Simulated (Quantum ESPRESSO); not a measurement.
# LiAg3Ir2O6: parallel and opposed starts, part 2 of 2

Aim: find out which collinear order of LiAg3Ir2O6 costs least.

Quantum ESPRESSO 7.5; PBEsol; plane waves with GBRV 1.5 PBEsol potentials, no spin-orbit coupling.

So far: Set-up; Start 1: ferro ++.

## Step 3: Start 2: antiferro +−

The input, pw.in:

```
&CONTROL
  calculation = 'scf'
  prefix = 'pwscf'
  outdir = './tmp'
  pseudo_dir = './pseudo'
  disk_io = 'nowf'
/
&SYSTEM
  ibrav = 0
  nat = 12
  ntyp = 5
  ecutwfc = 40
  ecutrho = 280
  nbnd = 80
  occupations = 'smearing'
  smearing = 'fd'
  degauss = 0.00367493
  nspin = 2
  starting_magnetization(1) = 0
  starting_magnetization(2) = 0
  starting_magnetization(3) = 0.0667
  starting_magnetization(4) = -0.0667
  starting_magnetization(5) = 0
/
&ELECTRONS
  conv_thr = 2.4d-08
  electron_maxstep = 150
  mixing_beta = 0.3
/
ATOMIC_SPECIES
Li      6.9400 li_pbesol_v1.4.uspp.F.UPF
Ag    107.8682 ag_pbesol_v1.4.uspp.F.UPF
Ir1   192.2170 ir_pbesol_v1.2.uspp.F.UPF
Ir2   192.2170 ir_pbesol_v1.2.uspp.F.UPF
O      15.9990 o_pbesol_v1.2.uspp.F.UPF
CELL_PARAMETERS angstrom
   2.6433500000   -4.5750500000    0.0000000000
   2.6433500000    4.5750500000    0.0000000000
  -1.7995602007    0.0000000000    6.2490472941
ATOMIC_POSITIONS crystal
Li      0.0000000000    0.0000000000    0.0000000000
Ag      0.1680000000    0.8320000000    0.5000000000
Ag      0.8320000000    0.1680000000    0.5000000000
Ag      0.5000000000    0.5000000000    0.5000000000
Ir1     0.6661000000    0.3339000000    0.0000000000
Ir2     0.3339000000    0.6661000000    0.0000000000
O       0.4050000000    0.4050000000    0.1900000000
O       0.5950000000    0.5950000000    0.8100000000
O       0.0630000000    0.7270000000    0.1660000000
O       0.2730000000    0.9370000000    0.8340000000
O       0.9370000000    0.2730000000    0.8340000000
O       0.7270000000    0.0630000000    0.1660000000
K_POINTS automatic
4 4 4 0 0 0
```

Started as:

```
$ OMP_NUM_THREADS=1 mpirun -n 4 pw.x -nk 4 -in pw.in > pw.out
```

The program printed:

```text
[banner, memory and clock lines left out]
Program PWSCF v.7.5 starts

     Message from routine setup:
     using ibrav=0 with symmetry is DISCOURAGED, use correct ibrav instead

     bravais-lattice index     =            0
     lattice parameter (alat)  =       9.9849  a.u.
     unit-cell volume          =    1019.9783 (a.u.)^3
     number of atoms/cell      =           12
     number of atomic types    =            5
     number of electrons       =       126.00
     number of Kohn-Sham states=           80
     kinetic-energy cutoff     =      40.0000  Ry
     charge density cutoff     =     280.0000  Ry
     scf convergence threshold =      2.4E-08
     mixing beta               =       0.3000
     number of iterations used =            8  plain     mixing
     Exchange-correlation= SLA  PW   PSX  PSC
                           (   1   4  10   8   0   0   0)

     celldm(1)=   9.984906  celldm(2)=   0.000000  celldm(3)=   0.000000
     celldm(4)=   0.000000  celldm(5)=   0.000000  celldm(6)=   0.000000

     crystal axes: (cart. coord. in units of alat)
               a(1) = (   0.500276  -0.865866   0.000000 )
               a(2) = (   0.500276   0.865866   0.000000 )
               a(3) = (  -0.340582   0.000000   1.182684 )

     reciprocal axes: (cart. coord. in units 2 pi/alat)
               b(1) = (  0.999449 -0.577457  0.287815 )
               b(2) = (  0.999449  0.577457  0.287815 )
               b(3) = ( -0.000000  0.000000  0.845534 )

     PseudoPot. # 1 for Li read from file:
     li_pbesol_v1.4.uspp.F.UPF
     Pseudo is Ultrasoft, Zval =  3.0

     PseudoPot. # 2 for Ag read from file:
     ag_pbesol_v1.4.uspp.F.UPF
     Pseudo is Ultrasoft + core correction, Zval = 19.0

     PseudoPot. # 3 for Ir read from file:
     ir_pbesol_v1.2.uspp.F.UPF
     Pseudo is Ultrasoft + core correction, Zval = 15.0

     PseudoPot. # 4 for Ir read from file:
     ir_pbesol_v1.2.uspp.F.UPF
     Pseudo is Ultrasoft + core correction, Zval = 15.0

     PseudoPot. # 5 for O  read from file:
     o_pbesol_v1.2.uspp.F.UPF
     Pseudo is Ultrasoft + core correction, Zval =  6.0

     atomic species   valence    mass     pseudopotential
     Li                3.00     6.94000     Li( 1.00)
     Ag               19.00   107.86820     Ag( 1.00)
     Ir1              15.00   192.21700     Ir( 1.00)
     Ir2              15.00   192.21700     Ir( 1.00)
     O                 6.00    15.99900     O ( 1.00)

     Starting magnetic structure
     atomic species   magnetization
     Li              0.000
     Ag              0.000
     Ir1             0.067
     Ir2            -0.067
     O               0.000

      2 Sym. Ops. (no inversion) found

   Cartesian axes

     site n.     atom                  positions (alat units)
         1        Li     tau(   1) = (   0.0000000   0.0000000   0.0000000  )
         2        Ag     tau(   2) = (   0.3299850   0.5749351   0.5913420  )
         3        Ag     tau(   3) = (   0.3299850  -0.5749351   0.5913420  )
         4        Ag     tau(   4) = (   0.3299850   0.0000000   0.5913420  )
         5        Ir1    tau(   5) = (   0.5002759  -0.2876407   0.0000000  )
         6        Ir2    tau(   6) = (   0.5002759   0.2876407   0.0000000  )
         7        O      tau(   7) = (   0.3405129   0.0000000   0.2247099  )
         8        O      tau(   8) = (   0.3194571  -0.0000000   0.9579740  )
         9        O      tau(   9) = (   0.3386814   0.5749351   0.1963255  )
        10        O      tau(  10) = (   0.3212887   0.5749351   0.9863584  )
        11        O      tau(  11) = (   0.3212887  -0.5749351   0.9863584  )
        12        O      tau(  12) = (   0.3386814  -0.5749351   0.1963255  )

     number of k points=    24  Fermi-Dirac smearing, width (Ry)=  0.0037
                       cart. coord. in units 2pi/alat
        k(    1) = (   0.0000000   0.0000000   0.0000000), wk =   0.0156250
        k(    2) = (   0.0000000   0.0000000   0.2113836), wk =   0.0312500
        k(    3) = (   0.0000000   0.0000000  -0.4227672), wk =   0.0156250
        k(    4) = (   0.2498621   0.1443641   0.0719537), wk =   0.0625000
        k(    5) = (   0.2498621   0.1443641   0.2833373), wk =   0.0625000
        [... 19 further k-points ...]

     Dense  grid:    80675 G-vectors     FFT dimensions: (  54,  54,  72)

     Smooth grid:    34805 G-vectors     FFT dimensions: (  45,  45,  50)

     Check: negative core charge=   -0.000002
     Generating pointlists ...
     new r_m :   0.1594 (alat units)  1.5915 (a.u.) for type    1
     new r_m :   0.1513 (alat units)  1.5107 (a.u.) for type    2
     new r_m :   0.1583 (alat units)  1.5802 (a.u.) for type    3
     new r_m :   0.1583 (alat units)  1.5802 (a.u.) for type    4
     new r_m :   0.1513 (alat units)  1.5107 (a.u.) for type    5

     Initial potential from superposition of free atoms

     starting charge     123.0490, renormalised to     126.0000

     negative rho (up, down):  3.674E-01 3.674E-01
     Starting wfcs are   92 randomized atomic wfcs

     Self-consistent Calculation

     iteration #  1     ecut=    40.00 Ry     beta= 0.30
     Davidson diagonalization with overlap
     ethr =  1.00E-02,  avg # of iterations =  2.3

     negative rho (up, down):  3.386E-01 3.386E-01

     total energy              =   -1454.88010621 Ry
     estimated scf accuracy    <      11.49540822 Ry

     total magnetization       =     0.00 Bohr mag/cell
     absolute magnetization    =     0.60 Bohr mag/cell

     iteration #  2     ecut=    40.00 Ry     beta= 0.30
     Davidson diagonalization with overlap
     ethr =  9.12E-03,  avg # of iterations =  2.0

     negative rho (up, down):  3.299E-01 3.300E-01

     total energy              =   -1457.21142997 Ry
     estimated scf accuracy    <       1.06895637 Ry

     total magnetization       =    -0.00 Bohr mag/cell
     absolute magnetization    =     0.90 Bohr mag/cell

     [... further iterations left out ...]

     iteration # 19     ecut=    40.00 Ry     beta= 0.30
     Davidson diagonalization with overlap
     ethr =  1.74E-10,  avg # of iterations =  2.0

     negative rho (up, down):  3.187E-01 3.187E-01

     total energy              =   -1457.38376472 Ry
     estimated scf accuracy    <       0.00000004 Ry

     total magnetization       =     0.00 Bohr mag/cell
     absolute magnetization    =     0.00 Bohr mag/cell

     iteration # 20     ecut=    40.00 Ry     beta= 0.30
     Davidson diagonalization with overlap
     ethr =  2.79E-11,  avg # of iterations =  2.1

     negative rho (up, down):  3.187E-01 3.186E-01

     Magnetic moment per site  (integrated on atomic sphere of radius R)
     atom   1 (R=0.159)  charge=  2.1681  magn=  0.0000
     atom   2 (R=0.151)  charge= 14.7475  magn=  0.0000
     atom   3 (R=0.151)  charge= 14.7475  magn=  0.0000
     atom   4 (R=0.151)  charge= 14.7225  magn=  0.0001
     atom   5 (R=0.158)  charge=  9.9040  magn=  0.0007
     atom   6 (R=0.158)  charge=  9.9040  magn=  0.0006
     atom   7 (R=0.151)  charge=  5.2813  magn=  0.0001
     atom   8 (R=0.151)  charge=  5.2813  magn=  0.0001
     atom   9 (R=0.151)  charge=  5.2764  magn=  0.0000
     atom  10 (R=0.151)  charge=  5.2764  magn=  0.0000
     atom  11 (R=0.151)  charge=  5.2764  magn=  0.0002
     atom  12 (R=0.151)  charge=  5.2764  magn=  0.0002

     End of self-consistent calculation

     [... lines left out ...]
     the Fermi energy is    11.7404 ev

!    total energy              =   -1457.38376475 Ry
     estimated scf accuracy    <          6.0E-09 Ry
     smearing contrib. (-TS)   =      -0.00647022 Ry
     internal energy E=F+TS    =   -1457.37729453 Ry

     The total energy is F=E-TS. E is the sum of the following terms:
     one-electron contribution =    -607.34931282 Ry
     hartree contribution      =     367.31336321 Ry
     xc contribution           =    -232.21305692 Ry
     ewald contribution        =    -985.12828800 Ry

     total magnetization       =     0.00 Bohr mag/cell
     absolute magnetization    =     0.00 Bohr mag/cell

     convergence has been achieved in  20 iterations
```

Wall time 2.3 min (4 MPI ranks of AMD EPYC 9R14 (Zen 4), shared host); peak memory 1.2 GiB.

Spin moment in the atom's sphere by atom:

```
atom  spin moment in the atom's sphere (μB)
 Li1                                 0.0000
 Ag2                                 0.0000
 Ag3                                 0.0000
 Ag4                                 0.0001
 Ir5                                 0.0007
 Ir6                                 0.0006
  O7                                 0.0001
  O8                                 0.0001
  O9                                 0.0000
 O10                                 0.0000
 O11                                 0.0002
 O12                                 0.0002
```

Numbers from this step:

* smearing term TS: 0.08803 eV
* magnetization: 0 μB
* absolute magnetization: 0 μB
* final state: non-magnetic

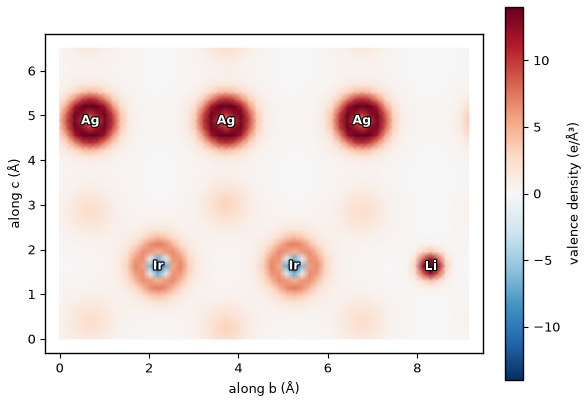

Valence density in the bc plane of the conventional cell at fractional x = 0.000, with atoms of Li and Ag and Ir within 0.2 Å of it. It is the smooth field of the valence electrons, not physical close to the nuclei. The map starts off the cell's origin, so that atoms lie inside it.

## Step 4: Ranking

An order is kept where moments of 0.15 μB or more survive with the typed signs; meshes match where a doubled cell samples the same k points as the first cell.

Orders:

```
       start    final state  typed order kept  energy over the lowest (meV a seeded atom)  largest site moment (μB)  net moment (μB a cell of the first run)  mesh matched  CPU time (s)
    ferro ++  ferromagnetic               yes                                           0                    0.3955                                    1.594           yes           375
antiferro +-   non-magnetic                no                                       10.32                   6.85e-4                                 0.002697           yes         546.9
```

## Step 5: Summary of results

```json
{
  "lowest state found": "ferromagnetic (from ferro ++)",
  "largest site moment": "0.395 μB",
  "state without moments": "10.3 meV a seeded atom higher"
}
```

At this level spin polarisation gains little. 1 start lost its moments. Only these 2 starts were compared; other wavevectors, canted and longer-period orders were not.

[Logs and program files are shortened in this print: banners, set-up blocks, solver, clock and traceback lines can be left out without a mark of their own.]

[Logs are printed without paths, hosts, clocks, repeated set-up lines and the standing remarks that a program may print on its own settings, such as how far it seeks lower states.]

[Hosts, paths, dates, database ids (printed as entryN), source tags and the programs' standing remarks are cut or masked in the printed files.]

[Where a cell is said to come from a database of computed structures, the database is the Materials Project.]
